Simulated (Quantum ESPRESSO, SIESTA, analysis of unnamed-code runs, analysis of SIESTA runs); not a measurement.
# V_Cl in SrCl2 (Fm-3m): how far do the levels depend on the basis, the mesh and the program? (SIESTA and Quantum ESPRESSO), part 2 of 6

Question: at which Fermi levels does V_Cl in SrCl2 (Fm-3m) change its charge, and how much of the answer depends on the basis, the mesh and the program? The model is a cell of 54 host atoms with 1 Cl taken out.

SIESTA and Quantum ESPRESSO ; SIESTA numerical-orbital DFT, PBEsol, DZP basis, PseudoDojo 0.4.1 potentials converted to PSML; charged supercells in a uniform background, point-charge correction with alignment at far sites.

So far. Step 2 (Band edges): The gap at this level is 5.00 eV.

## Step 3: Relaxing each charge state

Level of this step: SIESTA numerical-orbital DFT, PBEsol, DZP basis, PseudoDojo 0.4.1 potentials converted to PSML; relaxation of all atoms of a defect supercell (SIESTA).

Each state starts from the atoms near the defect displaced at random, so that no symmetry of the ideal site is imposed. An odd electron count needs spin polarisation, and the total moment is held fixed to keep the state apart from its neighbours in spin. Basis functions without a nucleus stand at the vacant site, for electrons that may collect there. Charge 0 is shown in full.

Contents of defect.fdf:

```
SystemName                      Sr18Cl35
SystemLabel                     defect
NumberOfSpecies                 3
NumberOfAtoms                   54
%block ChemicalSpeciesLabel
  1   38 Sr
  2   17 Cl
  3  -17 Cl_ghost
%endblock ChemicalSpeciesLabel
LatticeConstant                 1.0 Ang
%block LatticeVectors
     0.000096000     6.977178000     6.977178000
    10.465767000     0.000144000    10.465767000
    10.465767000    10.465767000     0.000144000
%endblock LatticeVectors
AtomicCoordinatesFormat         Fractional
%block AtomicCoordinatesAndAtomicSpecies
     0.000000000     0.000000000     0.000000000  1
     0.375000179     0.250000119     0.250000119  2
     0.124999821     0.083333214     0.083333214  2
     0.000000000     0.000000000     0.333333333  1
     0.377826002     0.246108582     0.585366002  2
     0.124999821     0.083333214     0.416666547  2
     0.000000000     0.000000000     0.666666667  1
     0.375000179     0.250000119     0.916666786  2
     0.124999821     0.083333214     0.749999881  2
     0.000000000     0.333333333     0.000000000  1
     0.375805498     0.585693580     0.251078405  2
     0.124999821     0.416666547     0.083333214  2
    -0.002567760     0.333013862     0.331371700  1
     0.378497923     0.585727481     0.580476010  2
     0.124999821     0.416666547     0.416666547  2
     0.000000000     0.333333333     0.666666667  1
     0.375000179     0.583333453     0.916666786  2
     0.124999821     0.416666547     0.749999881  2
     0.000000000     0.666666667     0.000000000  1
     0.375000179     0.916666786     0.250000119  2
     0.124999821     0.749999881     0.083333214  2
     0.000000000     0.666666667     0.333333333  1
     0.375000179     0.916666786     0.583333453  2
     0.124999821     0.749999881     0.416666547  2
     0.000000000     0.666666667     0.666666667  1
     0.375000179     0.916666786     0.916666786  2
     0.124999821     0.749999881     0.749999881  2
     0.500000000     0.000000000     0.000000000  1
     0.874481958     0.251976354     0.252140215  2
     0.624999821     0.083333214     0.083333214  2
     0.500000000     0.000000000     0.333333333  1
     0.879428027     0.246383628     0.583028827  2
     0.624999821     0.083333214     0.416666547  2
     0.500000000     0.000000000     0.666666667  1
     0.875000179     0.250000119     0.916666786  2
     0.624999821     0.083333214     0.749999881  2
     0.500000000     0.333333333     0.000000000  1
     0.870749466     0.584954567     0.248215791  2
     0.624999821     0.416666547     0.083333214  2
     0.505814282     0.333307281     0.330968070  1
     0.875000179     0.583333453     0.583333453  2
     0.503432366     0.335542962     0.665555794  1
     0.875000179     0.583333453     0.916666786  2
     0.624999821     0.416666547     0.749999881  2
     0.500000000     0.666666667     0.000000000  1
     0.875000179     0.916666786     0.250000119  2
     0.624999821     0.749999881     0.083333214  2
     0.505495502     0.664431772     0.333920256  1
     0.875000179     0.916666786     0.583333453  2
     0.624999821     0.749999881     0.416666547  2
     0.500000000     0.666666667     0.666666667  1
     0.875000179     0.916666786     0.916666786  2
     0.624999821     0.749999881     0.749999881  2
     0.624999821     0.416666547     0.416666547  3
%endblock AtomicCoordinatesAndAtomicSpecies
%block kgrid.MonkhorstPack
    1   0   0  0.25
    0   1   0  0.25
    0   0   1  0.25
%endblock kgrid.MonkhorstPack
XC.Functional                   GGA
XC.Authors                      PBEsol
PAO.BasisSize                   DZP
PAO.EnergyShift                 0.005 Ry
Mesh.Cutoff                     300 Ry
Spin                            polarized
%block DM.InitSpin
    13   0.200
    29   0.200
    40   0.200
    42   0.200
    48   0.200
%endblock DM.InitSpin
Spin.Fix                        true
Spin.Total                      1.0
OccupationFunction              FD
ElectronicTemperature           0.01 eV
MaxSCFIterations                150
SCF.MustConverge                true
SCF.Mixer.Method                Pulay
SCF.Mixer.Weight                0.1
SCF.Mixer.History               10
SCF.DM.Tolerance                3.0e-4
SCF.H.Tolerance                 3.0e-3 eV
WriteForces                     true
Charge.Mulliken                 end
SaveRho                         true
SaveElectrostaticPotential      true
Charge.Hirshfeld                end
Charge.Voronoi                  end
MD.TypeOfRun                    Broyden
MD.Steps                        90
MD.MaxForceTol                  0.04 eV/Ang
MD.MaxDispl                     0.15 Ang
WriteCoorStep                   true
AtomCoorFormatOut               Fractional
%block Geometry.Constraints
  atom [54]
%endblock Geometry.Constraints
```

On the command line:

```sh
OMP_NUM_THREADS=1 siesta defect.fdf > defect.out
```

The log of the run:

```text
Version         : 5.4.2

                           ***********************
                           *  WELCOME TO SIESTA  *
                           ***********************

[...]
reinit: Reading from file defect.fdf

reinit: -----------------------------------------------------------------------
reinit: System Name: Sr18Cl35
reinit: -----------------------------------------------------------------------
reinit: System Label: defect
reinit: -----------------------------------------------------------------------

[...]
initatom: Reading input for the pseudopotentials and atomic orbitals ----------
Species number:   1 Atomic number:   38 Label: Sr
Species number:   2 Atomic number:   17 Label: Cl
Species number:   3 Atomic number:  -17 Label: Cl_ghost (floating PAOs)

[... pseudopotential checks and orbital generation ...]

prinput: Basis input

PAO.BasisType split

%block ChemicalSpeciesLabel
    1   38 Sr                      # Species index, atomic number, species label
    2   17 Cl                      # Species index, atomic number, species label
    3  -17 Cl_ghost                # Species index, atomic number, species label
%endblock ChemicalSpeciesLabel

%block PAO.Basis                 # Define Basis set
# WARNING: This information might be incomplete!
Sr                    4                    # Species label, number of l-shells
 n=4   0   1                         # n, l, Nzeta
   3.737
   1.000
 n=5   0   2                         # n, l, Nzeta
   9.543      7.081
   1.000      1.000
 n=4   1   1                         # n, l, Nzeta
   4.413
   1.000
 n=5   1   1                         # n, l, Nzeta
   9.543
   1.000
Cl                    2                    # Species label, number of l-shells
 n=3   0   2                         # n, l, Nzeta
   4.413      2.893
   1.000      1.000
 n=3   1   2 P   1                   # n, l, Nzeta, Polarization, NzetaPol
   5.490      3.619
   1.000      1.000
Cl_ghost              2                    # Species label, number of l-shells
 n=3   0   2                         # n, l, Nzeta
   4.413      2.893
   1.000      1.000
 n=3   1   2 P   1                   # n, l, Nzeta, Polarization, NzetaPol
   5.490      3.619
   1.000      1.000
%endblock PAO.Basis

prinput: ----------------------------------------------------------------------

coor:   Atomic-coordinates input format  =     Fractional

[...]
siesta: System type = bulk

initatomlists: Number of atoms, orbitals, and projectors:     54   630   954

[... echo of the settings ...]

siesta: k-grid: Number of k-points = 1
siesta: k-points from Monkhorst-Pack grid
siesta: k-cutoff (effective) =     4.934 Ang
siesta: k-point supercell and displacements
siesta: k-grid:     1     0     0      0.250
siesta: k-grid:     0     1     0      0.250
siesta: k-grid:     0     0     1      0.250

diag: Algorithm                                     = D&C
diag: Absolute tolerance                            =  0.100E-15
diag: Orthogonalization factor                      =  0.100E-05

superc: Internal auxiliary supercell:     3 x     3 x     3  =      27
superc: Number of atoms, orbitals, and projectors:   1458  17010  25758

siesta: Constraint (1): pos
  [ 54 ]

                     ====================================
                        Begin Broyden opt. move =      0
                     ====================================

[...]
superc: Internal auxiliary supercell:     3 x     3 x     3  =      27
superc: Number of atoms, orbitals, and projectors:   1458  17010  25758

outcell: Unit cell vectors (Ang):
        0.000096    6.977178    6.977178
       10.465767    0.000144   10.465767
       10.465767   10.465767    0.000144

outcell: Cell vector modules (Ang)   :    9.867220   14.800830   14.800830
outcell: Cell angles (23,13,12) (deg):     59.9991     59.9991     59.9991
outcell: Cell volume (Ang**3)        :   1528.4209
[...]
Initializing Density Matrix...

[...]
DM filled with atomic data (user-defined):

InitMesh: MESH = 90 x 128 x 128 = 1474560
InitMesh: Mesh cutoff (required, used) =   300.000   310.064 Ry

[...]
iscf     Eharris(eV)        E_KS(eV)     FreeEng(eV)     dDmax     Ef_up Ef_dn(eV) dHmax(eV)
   scf:    1   -32423.834691   -32425.156194   -32425.156194  0.823526 -2.098893 -3.104078  2.963152
[...]
scf:    2   -32428.149397   -32426.692351   -32426.692351  0.019021 -2.059185 -3.606533  2.394254
[...]
scf:    3   -32431.341444   -32429.579172   -32429.579172  0.069569 -2.072182 -3.324308  1.675263
[...]
scf:    4   -32429.707251   -32429.652920   -32429.652920  0.006947 -2.011512 -3.130974  1.254670
[...]
scf:    5   -32429.692379   -32429.683171   -32429.683171  0.006539 -2.060577 -2.970798  0.259042
[...]
scf:    6   -32429.694800   -32429.693563   -32429.693563  0.004700 -2.157097 -2.999441  0.224255
[...]
scf:    7   -32429.693750   -32429.693657   -32429.693657  0.000111 -2.156673 -2.995008  0.207715
[...]
scf:    8   -32429.694589   -32429.694234   -32429.694234  0.001135 -2.144121 -2.941818  0.048681
[...]
scf:    9   -32429.694310   -32429.694280   -32429.694280  0.000466 -2.138260 -2.921928  0.004183
[...]
scf:   10   -32429.694281   -32429.694281   -32429.694281  0.000117 -2.137296 -2.923385  0.001778
[...]
scf:    3   -32429.756427   -32429.755989   -32429.755989  0.000690 -2.081454 -2.874853  0.004005
[...]
scf:    4   -32429.755991   -32429.755990   -32429.755990  0.000050 -2.081324 -2.875107  0.001764
     spin moment: {S} , |S| = {        0.0        0.0    1.00000 }     1.00000

SCF Convergence by DM+H criterion
[...]
SCF cycle converged after 4 iterations

[...]
siesta: E_KS(eV) =           -32429.7560

siesta: Atomic forces (eV/Ang):
     1   -0.015611    0.001644    0.000545
     2    0.001090    0.001620    0.002487
     3    0.009387   -0.000729    0.005866
     4    0.007951    0.002499   -0.003919
     5    0.006036   -0.015954    0.013762
     6    0.002271   -0.000965    0.004648
     7    0.010169   -0.006277    0.010512
     8    0.000462   -0.004758    0.005479
     9    0.000988   -0.012477    0.020196
    10    0.001202   -0.005444    0.003913
[...]
50    0.005513   -0.006526   -0.007693
    51   -0.013059   -0.004023    0.000722
    52   -0.003438    0.004756    0.003707
    53   -0.001530    0.001401    0.001187
    54   -0.002077    0.001364   -0.000632
   Tot    0.002026    0.002272   -0.000939
   Max    0.026486
   Res    0.007153    sqrt( Sum f_i^2 / 3N )
   Max    0.026486    constrained

Stress tensor Voigt[x,y,z,yz,xz,xy] (kbar):        0.69        0.49        0.48       -0.07        0.00        0.08
[...]
outcoor: Relaxed atomic coordinates (fractional):
   -0.00017109    0.00009542    0.00018860   1       1  Sr
    0.37468398    0.25046519    0.25029880   2       2  Cl
    0.12441444    0.08370444    0.08374752   2       3  Cl
    0.00019523   -0.00021230    0.33353367   1       4  Sr
    0.37764517    0.25052150    0.58247596   2       5  Cl
    0.12536935    0.08303902    0.41653381   2       6  Cl
    0.00027455   -0.00070285    0.66666359   1       7  Sr
    0.37549520    0.25024804    0.91592231   2       8  Cl
    0.12525529    0.08344818    0.74971579   2       9  Cl
    0.00026728    0.33365188   -0.00031895   1      10  Sr
    0.37716901    0.58255356    0.25140822   2      11  Cl
    0.12522739    0.41685887    0.08298436   2      12  Cl
   -0.00088289    0.33373641    0.33335066   1      13  Sr
    0.37735683    0.58293955    0.58192032   2      14  Cl
    0.12564008    0.41684501    0.41615264   2      15  Cl
    0.00069474    0.33356501    0.66643214   1      16  Sr
[...]
0.00014759    0.66662383   -0.00062578   1      19  Sr
[...]
-0.00008897    0.66659980    0.33375786   1      22  Sr
[...]
0.00032265    0.66647326    0.66643993   1      25  Sr
[...]
0.49973483    0.00027637    0.00005811   1      28  Sr
[...]
0.50073738    0.33382887    0.33379055   1      40  Sr
[...]
0.50191710    0.33393451    0.66504259   1      42  Sr
[...]
0.50046381    0.66650410    0.00004478   1      45  Sr
[...]
0.62512260    0.75041211    0.08293099   2      47  Cl
    0.50096607    0.66632023    0.33343893   1      48  Sr
    0.87502990    0.91645941    0.58346972   2      49  Cl
    0.62575876    0.75028636    0.41657050   2      50  Cl
    0.50074616    0.66674108    0.66675448   1      51  Sr
    0.87534002    0.91657121    0.91668445   2      52  Cl
    0.62532877    0.74985218    0.75011695   2      53  Cl
    0.62499982    0.41666655    0.41666655   3      54  Cl_ghost

[...]
siesta: Final energy (eV):
siesta:  Band Struct. =   -7146.144330
siesta:       Kinetic =    9803.178518
siesta:       Hartree =    5760.647732
[...]
siesta:         Exch. =   -7641.550215
siesta:         Corr. =    -686.282399
[...]
siesta:   Exch.-corr. =   -8327.832614
siesta:  Ion-electron =  -21676.762746
siesta:       Ion-ion =  -17988.986880
[...]
siesta:         Total =  -32429.755990
siesta:      Fermi_up =      -2.081324
siesta:      Fermi_dn =      -2.875107

siesta: Stress tensor (static) (eV/Ang**3):
siesta:     0.000430    0.000052    0.000001
siesta:     0.000052    0.000307   -0.000046
siesta:     0.000001   -0.000046    0.000302

siesta: Cell volume =       1528.420868 Ang**3

siesta: Pressure (static):
siesta:                Solid            Molecule  Units
siesta:          -0.00000377         -0.00000161  Ry/Bohr**3
siesta:          -0.00034643         -0.00014802  eV/Ang**3
siesta:          -0.55504771         -0.23715775  kBar

[...]
mulliken: Qtot =      213.000

[...]
mulliken: Qtot =      212.000

Mulliken Atomic Populations:
Atom #   charge [q] valence [e]      Sz [e]  Species
     1     0.984950    9.015050    0.002101  Sr
     2    -0.491244    7.491244    0.001092  Cl
     3    -0.492654    7.492654    0.000543  Cl
     4     0.982145    9.017855    0.004774  Sr
     5    -0.477323    7.477323    0.008962  Cl
     6    -0.490664    7.490664    0.000142  Cl
     7     0.985305    9.014695    0.001946  Sr
     8    -0.491294    7.491294    0.000275  Cl
     9    -0.490843    7.490843    0.001204  Cl
    10     0.981794    9.018206    0.004857  Sr
    11    -0.477196    7.477196    0.008907  Cl
    12    -0.491499    7.491499    0.000146  Cl
    13     0.868754    9.131246    0.195807  Sr
    14    -0.477371    7.477371    0.008697  Cl
    15    -0.488856    7.488856    0.000769  Cl
    16     0.985213    9.014787    0.001324  Sr
[...]
19     0.985306    9.014694    0.001978  Sr
[...]
22     0.985412    9.014588    0.001392  Sr
[...]
25     0.980949    9.019051    0.006129  Sr
[...]
28     0.979754    9.020246    0.007502  Sr
[...]
40     0.863263    9.136737    0.199064  Sr
[...]
42     0.863646    9.136354    0.200552  Sr
[...]
45     0.985905    9.014095    0.001045  Sr
[...]
47    -0.490722    7.490722    0.000226  Cl
    48     0.869653    9.130347    0.193919  Sr
    49    -0.493858    7.493858    0.000145  Cl
    50    -0.491309    7.491309    0.000375  Cl
    51     0.985401    9.014599    0.001448  Sr
    52    -0.492339    7.492339    0.000153  Cl
    53    -0.494697    7.494697    0.000079  Cl
    54     6.898673    0.101327    0.095618  Cl_ghost
 Total     7.000000                1.000000

[...]
Job completed
```

Hardware: 1 MPI rank of Intel Xeon Platinum 8175M at 2.50GHz (Skylake/Cascade Lake), shared host.

The steps and moves of this run count from the displaced start.

Relaxation path:

```csv
step,energy less that of the first step (eV),largest force (eV/Å)
0,0.0000,0.3694
1,-0.0146,0.3050
2,-0.0554,0.0865
3,-0.0590,0.0622
4,-0.0617,0.0333
```

The atoms that moved most (Å):

```csv
atom,dx,dy,dz,length
Cl5,0.016,-0.032,0.045,0.057
Cl32,0.030,-0.038,0.012,0.050
Sr13,0.028,0.032,0.019,0.047
Sr40,0.035,-0.006,-0.030,0.046
Cl38,-0.004,0.044,-0.006,0.044
Sr48,0.015,-0.037,-0.012,0.041
Cl14,-0.014,0.007,-0.037,0.040
Cl11,-0.029,0.013,-0.023,0.040
```

The atoms nearest to the centre after the run:

```csv
atom,distance (Å)
Sr42,3.002
Sr40,3.004
Sr13,3.014
Sr48,3.017
Cl11,3.459
Cl29,3.463
Cl5,3.465
Cl14,3.470
Cl38,3.470
Cl32,3.478
```

Energies on the run's own zero. States near gap, by row:

```csv
spin,k,band,energy (eV),filled by count
up,0,209,-7.293,1
up,0,210,-7.259,1
up,0,211,-7.199,1
up,0,212,-7.199,1
up,0,213,-3.122,1
up,0,214,-1.57,0
up,0,215,-0.5912,0
up,0,216,-0.5626,0
up,0,217,-0.5252,0
down,0,208,-7.32,1
down,0,209,-7.291,1
down,0,210,-7.257,1
down,0,211,-7.197,1
down,0,212,-7.197,1
down,0,213,-2.343,0
down,0,214,-1.304,0
down,0,215,-0.4102,0
down,0,216,-0.3763,0
```

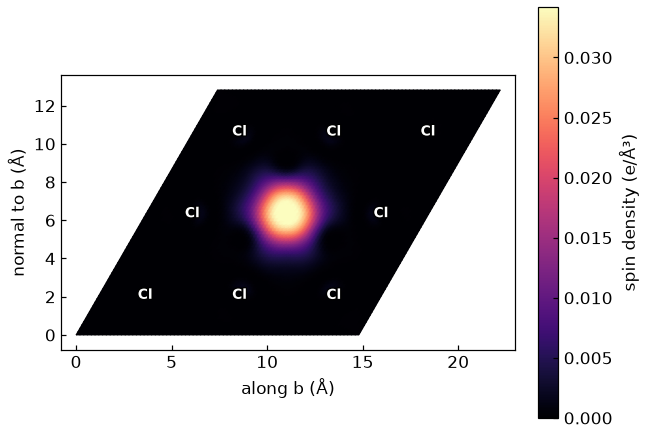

Spin density in the bc plane at fractional x = 0.625, through the centre, with atoms of Cl within 0.45 Å of it.

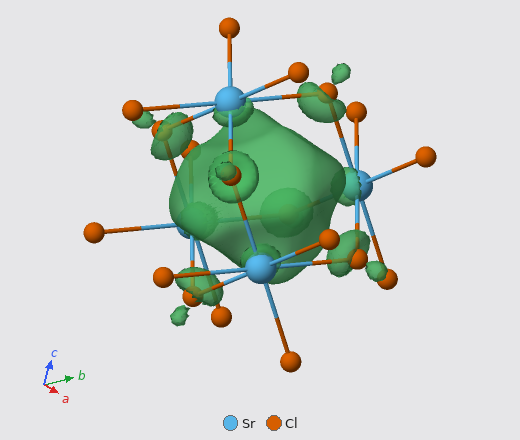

Surface of spin density = 0.004 e/Å³, which holds about 70 % of the integral of its size. Atoms within 5.5 Å of the centre are drawn.

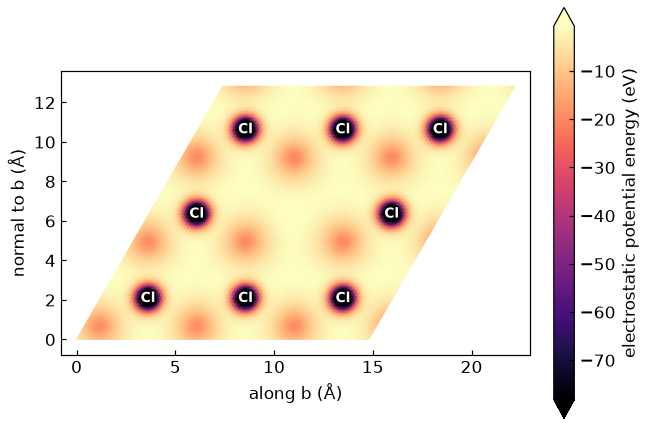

Electrostatic potential energy in the bc plane at fractional x = 0.625, through the centre, with atoms of Cl within 0.45 Å of it. With pseudopotentials it is smooth inside the atoms' cores, unlike the true potential.

The states that were run, at one point at (¼, ¼, ¼), on 1 MPI rank of Intel Xeon Platinum 8175M at 2.50GHz (Skylake/Cascade Lake), shared host:

```csv
charge,moment (μB),outcome,structures computed,largest displacement of a host atom from its site (Å),lowest empty less highest filled level (eV)
0,1,converged,5,0.03,0.78
−1,0,converged,9,0.18,1.31
+1,0,converged,9,0.24,5.02
```

Against the host's sites the lattice moves most at charge +1 (0.24 Å); the smallest move among the states is 0.03 Å.

## Step 4: Corrections and levels

A charged cell interacts with its images and the background. The point-charge term, screened by the static dielectric constant, takes that out, and the potential far from the defect is aligned with the host's. Chemical potentials: Cl (Cl2 molecule), run alike.

By state, in eV; the first energy still holds the atoms taken out or put in:

```csv
charge,moment (μB),"energy over the host, electrons at the valence top",point-charge term,potential shift at far sites,its spread,correction
−1,0,453.823,0.224,0.035,0.072,0.188
0,1,449.309,0.000,-,-,0.000
+1,0,444.883,0.224,-0.001,0.081,0.223
```

Potentials at atomic sites for charge −1, some of the atoms; distances and the model charge refer to the site on which the defect was built:

```csv
atom,distance from that site (Å),potential less the host's (eV),point-charge model (eV)
Sr42,2.843,0.212,0.212
Cl5,3.581,0.010,0.100
Cl18,4.924,0.015,-0.020
Cl36,4.935,0.057,-0.039
Cl50,4.944,0.061,-0.024
Sr34,5.787,-0.065,-0.072
Sr10,5.806,-0.054,-0.060
Cl43,6.052,-0.106,-0.072
Cl3,7.005,-0.080,-0.097
Cl46,7.799,-0.084,-0.092
Cl53,8.543,-0.170,-0.107
```

Over the charge states the far sites scatter by a standard deviation of up to 0.08 eV about the model once its mean shift is taken off, which is the uncertainty of the alignment.

Chemical potentials of the elements' reference phases in the same program. Formation energies (elemental references), with the Fermi level at the valence top and at the conduction bottom (gap 5.00 eV):

```csv
charge,at valence top (eV),at conduction bottom (eV),correction included (eV)
+1,0.66,5.66,0.22
0,4.86,4.86,0.00
−1,9.57,4.56,0.19
```

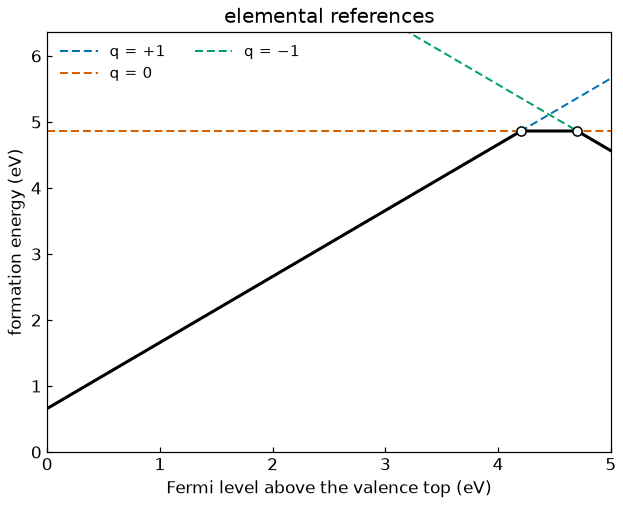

Formation energy against Fermi level; the thick line follows the lowest charge state and circles mark the transition levels.

So at this level: (+1/0) at 4.20 eV (4.43 without the correction) and (0/−1) at 4.70 eV (4.51 without the correction), in a gap of 5.00 eV.

(Part 2 of 6 ends here.)

[Logs are printed without paths, hosts, clocks, repeated set-up lines and the standing remarks that a program may print on its own settings, such as how far it seeks lower states.]

[Hosts, paths, dates, database ids (printed as entryN), source tags and the programs' standing remarks are cut or masked in the printed files.]

[For some hosts the program warned that the k-mesh of the response run may be too coarse for force constants and the static dielectric constant; such warnings are not shown here.]

[Charge tables in the logs are Mulliken or Hirshfeld populations, whose sizes and signs can differ; where basis functions stand at a vacancy, SIESTA counts their charge against the missing atom's valence.]

[In relaxation paths of CP2K, step 0 can be the structure after the first move, since the trajectory file begins there, and the last row can be the final structure solved once more.]

[This study's Quantum ESPRESSO runs used version 7.5.]
